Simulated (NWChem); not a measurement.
# H2S (SMILES S) at 6 levels

We compute a comparison of 6 runs (HF/3-21G, HF/aug-cc-pVTZ, PBE0/def2-SVP, B3LYP/6-31G*, MP2/3-21G, CCSD(T)/aug-cc-pVTZ) of H2S. 

The results are computed with NWChem 7.3.0.

**What is known from experiment.**

For the gas, Raman spectroscopy puts the symmetric stretch ν₁ at 2602 cm⁻¹ at room temperature, in a natural fluid inclusion that also holds CH₄, CO₂ and N₂ [3]. Infrared absorption of H₂S diluted in SF₆ has its characteristic peak at 2625 cm⁻¹ [2]. The first is assigned to ν₁ but lies roughly 10 cm⁻¹ below the value of the isolated molecule, as expected for a dense gas mixture. The second is a maximum within the rotational structure, not a band origin, and does not separate the symmetric from the antisymmetric stretch.

In ice at 10 K, H₂S formed from SO₂ and H atoms absorbs at 2559 cm⁻¹ [1]. A small band at 1860 cm⁻¹ in the deuterium experiment is assigned to the D–S stretch of solid D₂S [1]. Both belong to molecules with neighbours, which lower the stretching frequency, so the gas values suit a free-molecule calculation better. Harmonic S–H frequencies should be expected roughly 4% above the measured fundamentals.

Photofragment excitation of jet-cooled H₂S in argon gives a single rovibronic line, 0₀₀–1₁₀ (upper–lower), at 71877.7 cm⁻¹, and a feature dominated by 1₁₀–0₀₀ at 71916.5 cm⁻¹ [4]. The rotationless band origin lies between them. These lines test energy differences between specific levels, not a vertical excitation energy.

Sources

[1] "Chemical pathways of SO2 with hydrogen atoms on interstellar ice analogues" (2024, arXiv:2411.09129)
[2] "Electrochemical and Infrared Absorption Spectroscopy Detection of SF6 Decomposition Products" (2017, doi:10.3390/s17112627)
[3] "Phase transitions in natural C-O-H-N-S fluid inclusions - implications for gas mixtures and the behavior of solid H2S at low temperatures" (2021, doi:10.1038/s41467-021-27269-6)
[4] "Rotational and nuclear-spin level dependent photodissociation dynamics of H2S" (2021, doi:10.1038/s41467-021-24782-6)

This is context; the session makes no direct comparison.

## Step 1: The molecule

The species is H2S (3 atoms), meant as a singlet with charge 0. SMILES: `S`. The coordinates come from a PBE0-D4/def2-TZVP relaxation.

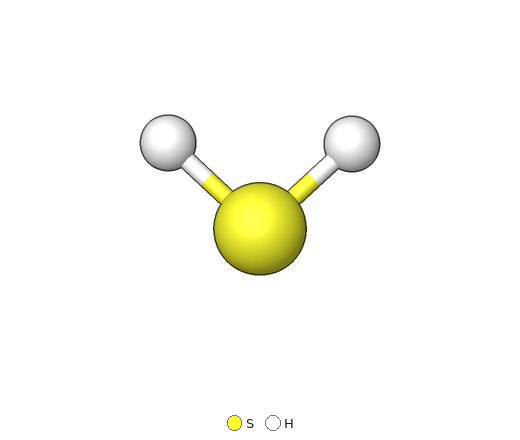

Viewed from a chosen angle; sulfur yellow, hydrogen white.

## Step 2: Energy and forces at HF/3-21G (run 1)

File run.py:

```python
from ase import Atoms
from ase.calculators.nwchem import NWChem

system = Atoms(['S', 'H', 'H'], positions=[
    [0.495500, -0.280600, 0.243900],
    [0.097900, 0.997700, 0.162400],
    [-0.593400, -0.717100, -0.406300],
])

calc = NWChem(
    label='nw',
    theory='scf',
    memory='2200 mb',
    basis='3-21G',
    basispar='spherical bse',
    scf={'nopen': '0', 'rhf': None, 'thresh': '1e-08', 'maxiter': '80'},
)
system.calc = calc

forces = system.get_forces()
print(f"energy = {system.get_potential_energy():.6f} eV")
print("forces (eV/A):")
for s, f in zip(system.symbols, forces):
    print(f"{s:2s} {f[0]:10.5f} {f[1]:10.5f} {f[2]:10.5f}")
print("dipole (e A):", system.get_dipole_moment().round(4))
```

Run with:

```bash
$ export ASE_NWCHEM_COMMAND="nwchem PREFIX.nwi > PREFIX.nwo"
$ python run.py
```

Output:

```text
energy = -10794.869604 eV
forces (eV/A):
S     0.00005   -0.00175   -0.00015
H     0.14491    0.36217    0.11950
H    -0.14496   -0.36042   -0.11935
dipole (e A): [-0.3011  0.1706 -0.1482]
```

The calculator wrote nw.nwi:

```
title "nw"

permanent_dir nw

scratch_dir nw

start nw

geometry units angstrom nocenter noautosym noautoz
  S  4.9550000000000000e-01 -2.8060000000000002e-01 2.4390000000000001e-01
  H  9.7900000000000001e-02 9.9770000000000003e-01 1.6239999999999999e-01
  H  -5.9340000000000004e-01 -7.1709999999999996e-01 -4.0629999999999999e-01
end

memory 2200 mb

basis spherical bse noprint
   * library 3-21G
end

scf
  nopen 0
  rhf
  thresh 1e-08
  maxiter 80
end

task scf gradient
```

nw.nwo:

```text
Northwest Computational Chemistry Package (NWChem) 7.3.0
             --------------------------------------------------------

           Job information
           ---------------

    nwchem branch   = 7.3.0
    use scalapack   = T
    input           = nw.nwi
    prefix          = nw.
    data base       = nw/nw.db
    status          = startup
    nproc           =        1

           Memory information
           ------------------

    heap     =     72089596 doubles =      550.0 Mbytes
    stack    =     72089601 doubles =      550.0 Mbytes
    global   =    144179200 doubles =     1100.0 Mbytes (distinct from heap & stack)
    total    =    288358397 doubles =     2200.0 Mbytes
    verify   = yes
    hardfail = no

           Directory information
           ---------------------

  0 permanent = nw
  0 scratch   = nw

                                NWChem Input Module
                                -------------------

                                        nw
                                        --

[... 102 lines left out ...]
 Convergence threshold     :          1.000E-08
[... 12 lines left out ...]
       Final RHF  results
[... 3 lines left out ...]
      One-electron energy =   -574.187892745691
[... 1 line left out ...]
 Nuclear repulsion energy =     12.899080413221
[... 25 lines left out ...]
                       ROHF Final Molecular Orbital Analysis
[... 151 lines left out ...]
     L   x y z        total         open         nuclear
     -   - - -        -----         ----         -------
     0   0 0 0     -0.000000      0.000000     18.000000

     1   1 0 0     -0.569056      0.000000     14.045388
[... 8 lines of this table left out ...]
     2   0 0 2    -12.144753      0.000000      4.082615

                              NWChem Gradients Module
                              -----------------------

                                        nw

  wavefunction    =   RHF

                         RHF ENERGY GRADIENTS

    atom               coordinates                        gradient
                 x          y          z           x          y          z
   1 S       0.936359  -0.530257   0.460904   -0.000001   0.000034   0.000003
   2 H       0.185004   1.885380   0.306892   -0.002818  -0.007043  -0.002324
   3 H      -1.121363  -1.355123  -0.767796    0.002819   0.007009   0.002321

                 ----------------------------------------
                 |  Time  |  1-e(secs)   |  2-e(secs)   |
                 ----------------------------------------
                 |  CPU   |       0.00   |       0.05   |
                 ----------------------------------------
                 |  WALL  |       0.00   |       0.05   |
                 ----------------------------------------

 Task  times  cpu:        0.4s     wall:        0.4s
 Total times  cpu:        0.5s     wall:        0.5s
```

It took 1.9 s on 1 thread of Intel Xeon Platinum 8259CL at 2.50GHz (Skylake/Cascade Lake), shared host; peak memory 0.1 GiB.

## Step 3: Energy and forces at HF/aug-cc-pVTZ (run 2)

File input.nw:

```
start input
memory total 2200 mb

geometry noautosym nocenter noautoz
  S        0.495500      -0.280600       0.243900
  H        0.097900       0.997700       0.162400
  H       -0.593400      -0.717100      -0.406300
end

basis "ao basis" spherical bse
  S library aug-cc-pVTZ
  H library aug-cc-pVTZ
end

scf
  thresh 1e-08
  maxiter 80
end

task scf gradient
```

Run with:

```bash
$ nwchem input.nw > input.out
```

Output:

```text
[...]
  functions       =    96
[...]
  wavefunction    = RHF
[...]
         Total SCF energy =   -398.713789134532
      One-electron energy =   -576.540361253634
      Two-electron energy =    164.927491705881
 Nuclear repulsion energy =     12.899080413221
        Time for solution =     32.8s
[...]
                         RHF ENERGY GRADIENTS
    atom               coordinates                        gradient
                 x          y          z           x          y          z
   1 S       0.936359  -0.530257   0.460904    0.009662  -0.005438   0.004760
   2 H       0.185004   1.885380   0.306892   -0.003853   0.005108  -0.001579
   3 H      -1.121363  -1.355123  -0.767796   -0.005809   0.000329  -0.003180
[...]
```

Run time: 46 s. Hardware: 1 thread of Intel Xeon Platinum 8259CL at 2.50GHz (Skylake/Cascade Lake), shared host; peak memory 0.11 GiB.

Runs 3 to 4 aren't shown in full; the table further down has their settings and results.

## Step 4: Energy and forces at MP2/3-21G (run 5)

File h2s.xyz:

```xyz
3

S      0.495500    -0.280600     0.243900
H      0.097900     0.997700     0.162400
H     -0.593400    -0.717100    -0.406300
```

File run.py:

```python
from ase.io import read
from ase.calculators.nwchem import NWChem

molecule = read('h2s.xyz')

calc = NWChem(
    label='h2s',
    theory='mp2',
    memory='2200 mb',
    basis='3-21G',
    basispar='spherical bse',
    scf={'nopen': '0', 'rhf': None, 'thresh': '1e-08', 'maxiter': '80'},
    mp2={'freeze': 'core 5', 'tight': None},
)
molecule.calc = calc

forces = molecule.get_forces()
print(f"energy = {molecule.get_potential_energy():.6f} eV")
print("forces (eV/A):")
for s, f in zip(molecule.symbols, forces):
    print(f"{s:2s} {f[0]:10.5f} {f[1]:10.5f} {f[2]:10.5f}")
```

Run with:

```bash
$ export ASE_NWCHEM_COMMAND="nwchem PREFIX.nwi > PREFIX.nwo"
$ python run.py
```

Output:

```text
energy = -10796.544182 eV
forces (eV/A):
S     0.56888   -0.32386    0.27984
H    -0.04839    0.74932    0.05451
H    -0.52049   -0.42547   -0.33429
```

The calculator wrote h2s.nwi:

```
title "h2s"

permanent_dir h2s

scratch_dir h2s

start h2s

geometry units angstrom nocenter noautosym noautoz
  S  4.9550000000000000e-01 -2.8060000000000002e-01 2.4390000000000001e-01
  H  9.7900000000000001e-02 9.9770000000000003e-01 1.6239999999999999e-01
  H  -5.9340000000000004e-01 -7.1709999999999996e-01 -4.0629999999999999e-01
end

memory 2200 mb

basis spherical bse noprint
   * library 3-21G
end

scf
  nopen 0
  rhf
  thresh 1e-08
  maxiter 80
end
mp2
  freeze core 5
  tight
end

task mp2 gradient
```

h2s.nwo:

```text
Northwest Computational Chemistry Package (NWChem) 7.3.0
             --------------------------------------------------------

           Job information
           ---------------

    nwchem branch   = 7.3.0
    use scalapack   = T
    input           = h2s.nwi
    prefix          = h2s.
    data base       = h2s/h2s.db
    status          = startup
    nproc           =        1

           Memory information
           ------------------

    heap     =     72089596 doubles =      550.0 Mbytes
    stack    =     72089601 doubles =      550.0 Mbytes
    global   =    144179200 doubles =     1100.0 Mbytes (distinct from heap & stack)
    total    =    288358397 doubles =     2200.0 Mbytes
    verify   = yes
    hardfail = no

           Directory information
           ---------------------

  0 permanent = h2s
  0 scratch   = h2s

                                NWChem Input Module
                                -------------------

                                        h2s
                                        ---

[... 102 lines left out ...]
 Convergence threshold     :          1.000E-08
[... 12 lines left out ...]
       Final RHF  results
[... 3 lines left out ...]
      One-electron energy =   -574.187892745691
[... 1 line left out ...]
 Nuclear repulsion energy =     12.899080413221
[... 25 lines left out ...]
                       ROHF Final Molecular Orbital Analysis
[... 243 lines left out ...]
                Dipole Moments (a.u.)
[... 7 lines left out ...]
 MP2 RHF      natural orbital occupation numbers

              1
    1    2.0000
    2    2.0000
    3    2.0000
    4    2.0000
    5    2.0000
    6    1.9923
    7    1.9902
    8    1.9823
    9    1.9801
   10    0.0184
   11    0.0147
   12    0.0083
   13    0.0064
   14    0.0032
   15    0.0027
   16    0.0007
   17    0.0007

  MP2 natural orbitals output to h2s/h2s.mp2nos

                         mp2 ENERGY GRADIENTS

    atom               coordinates                        gradient
                 x          y          z           x          y          z
   1 S       0.936359  -0.530257   0.460904   -0.011063   0.006298  -0.005442
   2 H       0.185004   1.885380   0.306892    0.000941  -0.014572  -0.001060
   3 H      -1.121363  -1.355123  -0.767796    0.010122   0.008274   0.006501

                 ----------------------------------------
                 |  Time  |  1-e(secs)   |  2-e(secs)   |
                 ----------------------------------------
                 |  CPU   |       0.00   |       0.02   |
                 ----------------------------------------
                 |  WALL  |       0.00   |       0.02   |
                 ----------------------------------------
 -----------------------
 Task  times  cpu:        0.4s     wall:        0.4s
 Total times  cpu:        0.5s     wall:        0.5s
```

Wall time 1.9 s (1 thread of Intel Xeon Platinum 8259CL at 2.50GHz (Skylake/Cascade Lake), shared host); peak memory 0.1 GiB.

## Step 5: A single-point energy at CCSD(T)/aug-cc-pVTZ (run 6)

File h2s.nw:

```
start h2s
title "H2S energy"
memory stack 880 mb heap 220 mb global 1100 mb
geometry units angstroms noautosym nocenter noautoz
   S     0.495500   -0.280600    0.243900
   H     0.097900    0.997700    0.162400
   H    -0.593400   -0.717100   -0.406300
end
basis spherical bse
   * library aug-cc-pVTZ
end
scf
   thresh 1e-08
   maxiter 80
end
ccsd
   freeze core 5
   maxiter 60
end
task ccsd(t) energy
```

Run with:

```bash
$ nwchem h2s.nw > h2s.out
```

Output:

```text
[...]
  functions       =    96
[...]
  wavefunction    = RHF
[...]
         Total SCF energy =   -398.713789134532
      One-electron energy =   -576.540361253634
      Two-electron energy =    164.927491705881
 Nuclear repulsion energy =     12.899080413221
        Time for solution =     31.4s
[...]
 Total MP2 energy:           -398.908793015380240
[...]
             energy      energy      error      ampl     ampl      Block
                                                time     time      time
[...]
 Total CCSD energy:           -398.932279491688689
[...]
 Total CCSD+T(CCSD) energy:           -398.940957169905062
[...]
 Total CCSD(T) energy:                -398.940832102226807
[...]
```

Run time: 2.9 min. Hardware: 1 thread of Intel Xeon Platinum 8259CL at 2.50GHz (Skylake/Cascade Lake), shared host; peak memory 0.16 GiB.

## Step 6: All runs side by side

```csv
run,level,iteration cap,module,energy (Eh),dipole moment (D),HOMO energy (eV),LUMO energy (eV),wall time
1,HF/3-21G,80,scf,-396.704144,1.81,-10.69,4.89,1.9 s
2,HF/aug-cc-pVTZ,80,scf,-398.713789,1.09,-10.49,0.78,46 s
3,PBE0/def2-SVP,100,dft,-399.120236,–,–,–,4.8 s
4,B3LYP/6-31G* (spherical functions),100,dft,-399.382412,1.43,-7.12,0.57,4.5 s
5,MP2/3-21G,80,mp2,-396.765684,1.76,-10.69,4.89,1.9 s
6,CCSD(T)/aug-cc-pVTZ,80,ccsd(t),-398.940832,–,-10.49,0.78,2.9 min
```

## Step 7: Results

| quantity | value |
| --- | --- |
| run 6: total energy | -398.94083 Eh |
| run 6: HOMO energy (Hartree–Fock orbitals) | -10.49 eV |
| run 6: LUMO energy (Hartree–Fock orbitals) | 0.78 eV |
| run 6: HOMO–LUMO gap (Hartree–Fock orbitals) | 11.27 eV |
| run 6: correlation energy (5 core orbitals frozen) | -227.0 mEh |
| run 6: (T) correction | -8.55 mEh |

What this shows: Over runs 1, 2, 4, 5 the dipole moment (its size) runs from 1.09 D (HF/aug-cc-pVTZ) to 1.81 D (HF/3-21G). Over runs 1, 2, 4 the HOMO–LUMO gap runs from 7.69 eV (B3LYP/6-31G*) to 15.58 eV (HF/3-21G). The two ends differ in method and basis. Totals of different functionals can't be ranked against each other. All runs together took 3.9 min, the longest 2.9 min.
